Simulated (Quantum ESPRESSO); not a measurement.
# GaN (F-43m): converging a phonon run

Which settings are enough for the phonons of GaN (F-43m)?

Main program and level: Quantum ESPRESSO 7.5; DFT LDA, scalar-relativistic, plane waves, PseudoDojo norm-conserving pseudopotentials.

### 1. Set-up

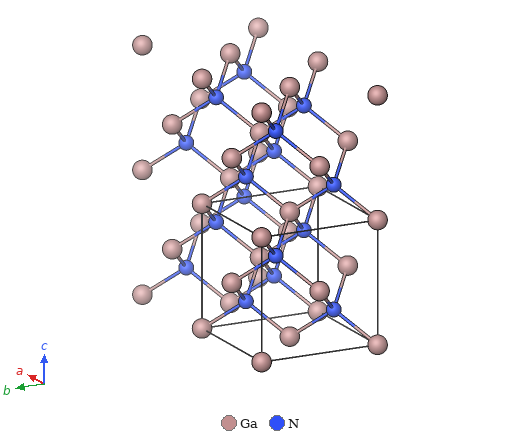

The cell as given, from a free direction (gallium pink, nitrogen blue). 2×1×2 cells are drawn. This picture shows the conventional cell, with its axes. Bonds to atoms that aren't drawn are left out. Some periodic images of atoms are drawn too.

Structure file:

```cif
data_structure
_symmetry_space_group_name_H-M 'P 1'
_symmetry_Int_Tables_number 1
_cell_length_a 3.1869
_cell_length_b 3.1869
_cell_length_c 3.1869
_cell_angle_alpha 60.000
_cell_angle_beta 60.000
_cell_angle_gamma 60.000
_cell_volume 22.89
loop_
_atom_site_label
_atom_site_type_symbol
_atom_site_fract_x
_atom_site_fract_y
_atom_site_fract_z
_atom_site_occupancy
Ga1 Ga 0.00000 0.00000 0.00000 1
N2 N 0.75000 0.75000 0.75000 1
```

### 2. A first look

A cheap run with smearing and empty bands tells whether the crystal has a gap, which decides between fixed occupations and smearing later on.

File probe.in:

```
 &control
    calculation='scf',
    prefix='x',
    outdir='./tmp',
    pseudo_dir='./pseudo',
    tprnfor=.true.,
    tstress=.true.,
    verbosity='high',
 /
 &system
    ibrav=2,
    celldm(1)=8.51699795,
    nat=2,
    ntyp=2,
    ecutwfc=92.0,
    occupations='smearing',
    smearing='gaussian',
    degauss=0.01,
 /
 &electrons
    conv_thr=1.0d-07,
    mixing_beta=0.7,
    electron_maxstep=100,
 /
ATOMIC_SPECIES
 Ga     69.7230  Ga.upf
 N      14.0070  N.upf
ATOMIC_POSITIONS crystal
 Ga     0.000000000   0.000000000   0.000000000
 N      0.750000000   0.750000000   0.750000000
K_POINTS automatic
 8 8 8 0 0 0
```

Run with:

```
$ OMP_NUM_THREADS=1 mpirun -n 4 pw.x -nk 4 -in probe.in > probe.out
```

What it wrote:

```text
[banners, grids, parts of the stress and lines that vanish by symmetry left out]
Program PWSCF v.7.5
     bravais-lattice index     =            2
     lattice parameter (alat)  =       8.5170  a.u.
[...]
kinetic-energy cutoff     =      92.0000  Ry
     charge density cutoff     =     368.0000  Ry
     scf convergence threshold =      1.0E-07
[...]
Exchange-correlation= SLA  PW   NOGX NOGC
                           (   1   4   0   0   0   0   0)
[...]
24 Sym. Ops. (no inversion) found
[...]
(     0          1          0      )
                  (     0          0          1      )
[...]
(  0.0000000  1.0000000  0.0000000 )
                  (  0.0000000  0.0000000  1.0000000 )
[...]
(     1          0         -1      )
                  (     0          0         -1      )
[...]
(  0.0000000  1.0000000  0.0000000 )
[...]
(    -1          0          1      )
                  (    -1          0          0      )
[...]
(  0.0000000  0.0000000  1.0000000 )
                  (  0.0000000 -1.0000000  0.0000000 )
[...]
number of k points=    29  Gaussian smearing, width (Ry)=  0.0100
[...]
End of self-consistent calculation
[...]
the Fermi energy is    11.2209 ev
!    total energy              =    -173.54814849 Ry
[...]
convergence has been achieved in   7 iterations
[...]
atom    1 type  1   force =     0.00000000    0.00000000   -0.00000000
     atom    2 type  2   force =     0.00000000    0.00000000    0.00000000
[...]
Total force =     0.000000     Total SCF correction =     0.000000
[...]
total   stress  (Ry/bohr**3)                   (kbar)     P=      -69.49
[...]
XML data file, charge density, pseudopotentials, collected wavefunctions

   JOB DONE.
```

Wall time 4.1 s (4 MPI ranks of Arm Neoverse V1, shared host).

This step gave:

```
volume per atom   : 11.44 Å³
pressure          : -6.949 GPa
gap on the k-mesh : 1.769 eV
```

A gap of 1.8 eV opens on this mesh, so the crystal is taken as an insulator; the start stands at -6.9 GPa.

### 3. Relaxation

The relaxation runs at a cutoff a fifth above that of the response, since stress converges more slowly with the basis than frequencies do. Forces and stress are brought to rest with tight thresholds.

File relax.in:

```
 &control
    calculation='vc-relax',
    prefix='x',
    outdir='./tmp',
    pseudo_dir='./pseudo',
    tprnfor=.true.,
    tstress=.true.,
    forc_conv_thr=2.0d-05,
    etot_conv_thr=1.0d-07,
    nstep=40,
 /
 &system
    ibrav=2,
    celldm(1)=8.51699795,
    nat=2,
    ntyp=2,
    ecutwfc=110,
    occupations='fixed',
    nbnd=11,
 /
 &electrons
    conv_thr=1.0d-11,
    mixing_beta=0.7,
    electron_maxstep=100,
 /
 &ions
 /
 &cell
    press_conv_thr=0.2,
 /
ATOMIC_SPECIES
 Ga     69.7230  Ga.upf
 N      14.0070  N.upf
ATOMIC_POSITIONS crystal
 Ga     0.000000000   0.000000000   0.000000000
 N      0.750000000   0.750000000   0.750000000
K_POINTS automatic
 10 10 10 0 0 0
```

Run with:

```
$ OMP_NUM_THREADS=1 mpirun -n 4 pw.x -nk 4 -in relax.in > relax.out
```

What it wrote:

```text
[banners, grids, parts of the stress and lines that vanish by symmetry left out]
[banner, memory and clock lines left out]
Program PWSCF v.7.5

[...]
kinetic-energy cutoff     =     110.0000  Ry
     charge density cutoff     =     440.0000  Ry
     scf convergence threshold =      1.0E-11
[...]
energy convergence thresh.=      1.0E-07
     force convergence thresh. =      2.0E-05
     press convergence thresh. =      2.0E-01
     Exchange-correlation= SLA  PW   NOGX NOGC
                           (   1   4   0   0   0   0   0)
[...]
24 Sym. Ops. (no inversion) found
[...]
number of k points=    47
[...]
End of self-consistent calculation
[...]
highest occupied, lowest unoccupied level (ev):    10.2215   11.9913
!    total energy              =    -173.54822490 Ry
[...]
convergence has been achieved in  14 iterations
[...]
atom    1 type  1   force =    -0.00000000   -0.00000000    0.00000000
     atom    2 type  2   force =     0.00000000    0.00000000   -0.00000000
     Total force =     0.000000     Total SCF correction =     0.000000
[...]
total   stress  (Ry/bohr**3)                   (kbar)     P=      -67.92
[...]
number of bfgs steps    =   0
[...]
CELL_PARAMETERS (alat=  8.51699795)
[...]
ATOMIC_POSITIONS (crystal)
Ga               0.0000000000       -0.0000000000       -0.0000000000
N                0.7500000000        0.7500000000        0.7500000000
[...]
New effective cutoffs (rho, wfc):  450.07  112.58
[...]
End of self-consistent calculation
[...]
highest occupied, lowest unoccupied level (ev):    10.7929   12.7936
!    total energy              =    -173.54953547 Ry
[...]
convergence has been achieved in   8 iterations
[...]
atom    1 type  1   force =     0.00000000   -0.00000000   -0.00000000
     atom    2 type  2   force =    -0.00000000   -0.00000000    0.00000000
     Total force =     0.000000     Total SCF correction =     0.000000
[...]
total   stress  (Ry/bohr**3)                   (kbar)     P=       -2.93
[...]
number of bfgs steps    =   1
[...]
CELL_PARAMETERS (alat=  8.51699795)
[...]
ATOMIC_POSITIONS (crystal)
Ga               0.0000000000       -0.0000000000       -0.0000000000
N                0.7500000000        0.7500000000        0.7500000000
[...]
New effective cutoffs (rho, wfc):  450.54  112.70
[...]
End of self-consistent calculation
[...]
highest occupied, lowest unoccupied level (ev):    10.8187   12.8296
!    total energy              =    -173.54953761 Ry
[...]
convergence has been achieved in   8 iterations
[...]
atom    1 type  1   force =    -0.00000000   -0.00000000    0.00000000
     atom    2 type  2   force =    -0.00000000   -0.00000000    0.00000000
     Total force =     0.000000     Total SCF correction =     0.000000
[...]
total   stress  (Ry/bohr**3)                   (kbar)     P=        0.19
[...]
number of bfgs steps    =   2
[...]
small trust_radius: resetting bfgs history
[...]
CELL_PARAMETERS (alat=  8.51699795)
[...]
ATOMIC_POSITIONS (crystal)
Ga               0.0000000000       -0.0000000000       -0.0000000000
N                0.7500000000        0.7500000000        0.7500000000
[...]
New effective cutoffs (rho, wfc):  450.51  112.69
[...]
End of self-consistent calculation
[...]
highest occupied, lowest unoccupied level (ev):    10.8171   12.8274
!    total energy              =    -173.54953762 Ry
[...]
convergence has been achieved in   6 iterations
[...]
atom    1 type  1   force =    -0.00000000    0.00000000    0.00000000
     atom    2 type  2   force =     0.00000000    0.00000000    0.00000000
     Total force =     0.000000     Total SCF correction =     0.000000
[...]
total   stress  (Ry/bohr**3)                   (kbar)     P=       -0.01
[...]
bfgs converged in   4 scf cycles and   3 bfgs steps
[...]
End of BFGS Geometry Optimization
     Final enthalpy           =    -173.5495376207 Ry
     File ./tmp/x.bfgs deleted, as requested
[...]
CELL_PARAMETERS (alat=  8.51699795)
[...]
ATOMIC_POSITIONS (crystal)
Ga               0.0000000000       -0.0000000000       -0.0000000000
N                0.7500000000        0.7500000000        0.7500000000
[...]
Final scf calculation at the relaxed structure.
[...]
kinetic-energy cutoff     =     110.0000  Ry
     charge density cutoff     =     440.0000  Ry
     scf convergence threshold =      1.0E-13
[...]
press convergence thresh. =      2.0E-01
     Exchange-correlation= SLA  PW   NOGX NOGC
                           (   1   4   0   0   0   0   0)
[...]
24 Sym. Ops. (no inversion) found
[...]
number of k points=    47
[...]
End of self-consistent calculation
[...]
highest occupied, lowest unoccupied level (ev):    10.8171   12.8274
!    total energy              =    -173.54952714 Ry
[...]
convergence has been achieved in  16 iterations
[...]
atom    1 type  1   force =     0.00000000    0.00000000    0.00000000
     atom    2 type  2   force =    -0.00000000    0.00000000   -0.00000000
     Total force =     0.000000     Total SCF correction =     0.000000
[...]
total   stress  (Ry/bohr**3)                   (kbar)     P=        0.04
[...]
XML data file, charge density, pseudopotentials, collected wavefunctions
```

Wall time 44 s (4 MPI ranks); 2.9 min of CPU time.

The steps of the relaxation:

```
step  energy less that of the first step (eV)  largest force (eV/Å)  pressure (GPa)  volume (Å³)
   1                                   0.0000                0.0000           -6.79        22.89
   2                                  -0.0178                0.0000           -0.29        22.10
   3                                  -0.0179                0.0000            0.02        22.07
   4                                  -0.0179                0.0000            0.00        22.07
   5                                  -0.0177                0.0000            0.00        22.07
```

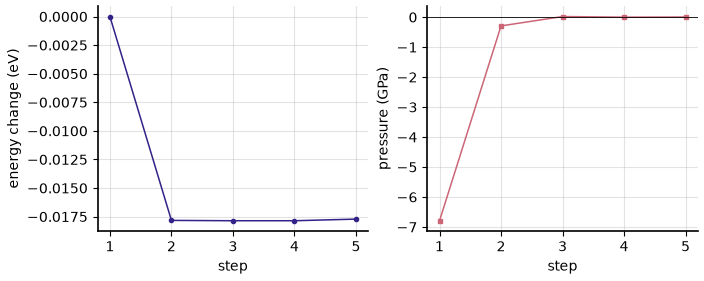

Energy and pressure along the relaxation.

```
conventional cell, symmetrised  before  after  change
                         a (Å)   4.507  4.453  -1.2 %
                         b (Å)   4.507  4.453  -1.2 %
                         c (Å)   4.507  4.453  -1.2 %
              volume (Å³/atom)   11.44  11.04  -3.6 %
```

The relaxed structure:

```
Ga N
1.0
    -2.22641    0.00000    2.22641
     0.00000    2.22641    2.22641
    -2.22641    2.22641    0.00000
Ga N
1 1
Direct
  0.00000 0.00000 0.00000
  0.75000 0.75000 0.75000
```

The last row of the table of steps is pw.x's closing run on a basis chosen anew for the final cell, so its energy can jump.

Numbers from this step:

* volume per atom: 11.04 Å³
* pressure: 0.004 GPa
* gap on the k-mesh: 2.010 eV

The volume changes by -3.6 % from the cell with which this run began.

### 4. Self-consistent run for the response

Perturbation theory inherits every error of the wavefunctions, so the threshold is set near the limit of the arithmetic. With a gap, occupations are fixed, which also allows the response to an electric field.

File scf.in:

```
 &control
    calculation='scf',
    prefix='x',
    outdir='./tmp',
    pseudo_dir='./pseudo',
    tprnfor=.true.,
    tstress=.true.,
 /
 &system
    ibrav=2,
    celldm(1)=8.41462023,
    nat=2,
    ntyp=2,
    ecutwfc=92.0,
    occupations='fixed',
    nbnd=11,
 /
 &electrons
    conv_thr=1.0d-12,
    mixing_beta=0.7,
    electron_maxstep=100,
 /
ATOMIC_SPECIES
 Ga     69.7230  Ga.upf
 N      14.0070  N.upf
ATOMIC_POSITIONS crystal
 Ga     0.000000000   0.000000000   0.000000000
 N      0.750000000   0.750000000   0.750000000
K_POINTS automatic
 12 12 12 0 0 0
```

Run with:

```
$ OMP_NUM_THREADS=1 mpirun -n 4 pw.x -nk 4 -in scf.in > scf.out
```

What it wrote:

```text
[banners, grids, parts of the stress and lines that vanish by symmetry left out]
[banner, memory and clock lines left out]
Program PWSCF v.7.5

[...]
kinetic-energy cutoff     =      92.0000  Ry
     charge density cutoff     =     368.0000  Ry
     scf convergence threshold =      1.0E-12
[...]
Exchange-correlation= SLA  PW   NOGX NOGC
                           (   1   4   0   0   0   0   0)
[...]
24 Sym. Ops. (no inversion) found
[...]
number of k points=    72
[...]
End of self-consistent calculation
[...]
highest occupied, lowest unoccupied level (ev):    10.8171   12.8274
!    total energy              =    -173.54948303 Ry
[...]
convergence has been achieved in  19 iterations
[...]
atom    1 type  1   force =     0.00000000    0.00000000   -0.00000000
     atom    2 type  2   force =    -0.00000000   -0.00000000    0.00000000
     Total force =     0.000000     Total SCF correction =     0.000000
[...]
total   stress  (Ry/bohr**3)                   (kbar)     P=        0.31
[...]
XML data file, charge density, pseudopotentials, collected wavefunctions
```

Run time: 15 s. Hardware: 4 MPI ranks.

Read from the output:

```
pressure : 0.031 GPa
```

The cell stands at 0.031 GPa, close enough for phonons.

(Part 1 of 4 ends here.)

[Host names and launcher messages were left out of these logs when they were recorded.]

[Logs are printed without paths, hosts, clocks, repeated set-up lines and the standing remarks that a program may print on its own settings, such as how far it seeks lower states.]

[Hosts, paths, dates, database ids (printed as entryN), source tags and the programs' standing remarks are cut or masked in the printed files.]
